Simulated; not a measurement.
# ε₂ of ZnGeP₂ by LDA, PBEsol and r²SCAN

ZnGeP₂ in the tetragonal space group I4̄2d, with a = 5.460 Å and c = 10.760 Å. The same cell was run with LDA, PBEsol and r²SCAN on 8 × 8 × 8 k-points with the bands interpolated in between, for independent particles. The plot shows ε₂ for a field along the optic axis.

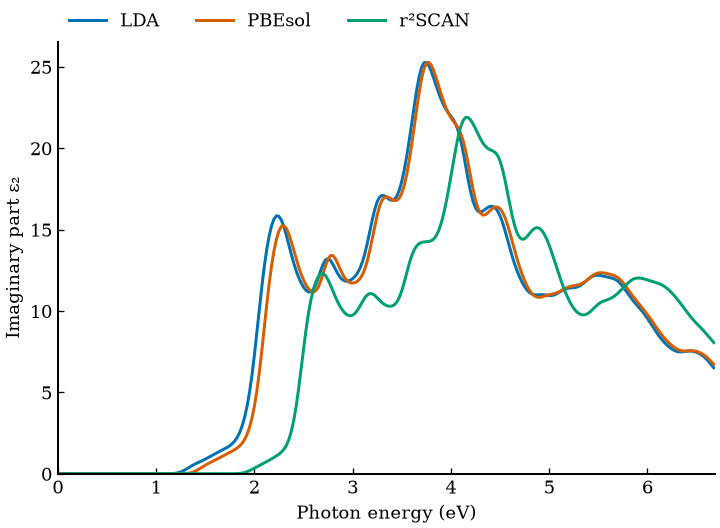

| functional | smallest vertical gap (eV) | ε∞, field along the optic axis |
| --- | --- | --- |
| LDA | 1.30 | 13.37 |
| PBEsol | 1.39 | 12.99 |
| r²SCAN | 1.75 | 10.80 |

r²SCAN opens the widest vertical gap, 1.75 eV, 0.45 eV more than LDA, and has the lowest ε∞. Moved up by 0.45 eV, the curve of LDA stays within 14 % of the tallest peak from that of r²SCAN. The attraction between electron and hole is left out; it would move strength to lower energies. Local fields are left out. All of these functionals as a rule give too small a gap.

Values given without a source come from calculations.

Wall times of the underlying runs (SCF, optical response and bands, ZnGeP2, 8 atoms, k-mesh 6×6×6, dense mesh 8×8×8), all on 8 threads of Intel Xeon at 2.70GHz, shared host:

| level | cutoff | wall time |
| --- | --- | --- |
| PBEsol | 420 eV | 91 s |
| LDA | 420 eV | 95 s |
| r2SCAN | 500 eV | 3 min |
